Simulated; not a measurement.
# Sb on the P site in GaP: how the atoms around it move

Sb on the P site in GaP, a crystal with space group F4̄3m: charge state −1, in a supercell of 54 atoms whose total spin moment was set to 1 μB. The atoms were relaxed with r²SCAN.

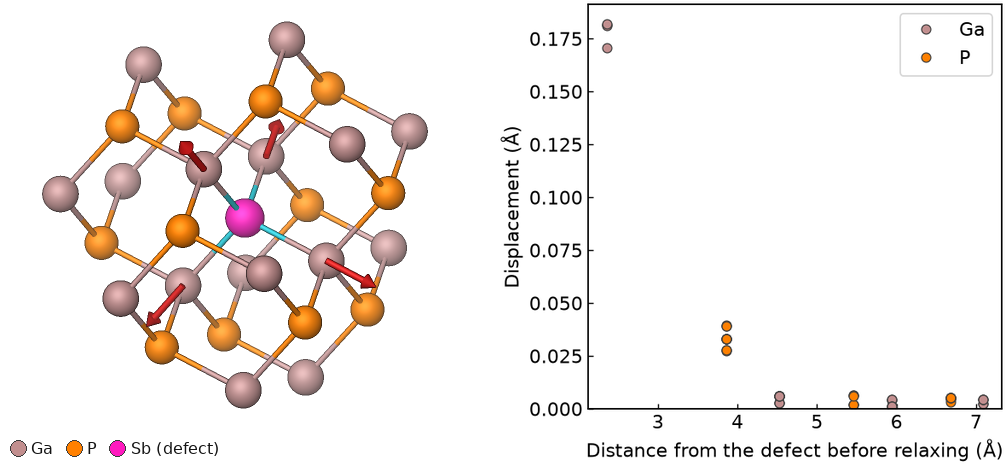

Left: the surroundings of the defect before relaxing, with arrows 8 times as long as the displacements. Right: how far each other atom moves.

The nearest neighbours of the Sb atom are four Ga. Their distance from it grows from 2.36 to 2.54 Å on average. The largest displacement of another atom is 0.18 Å; beyond 5.8 Å, half the shortest distance between a defect and its periodic image, no atom moves by more than 0.01 Å.

The run (relaxation of atoms, r2SCAN, spin-polarised, Ga27SbP26, 54 atoms, charge -1, k-mesh 2×2×2, cutoff 500 eV) took 21 min on 4 threads of Arm Neoverse V2, shared host.
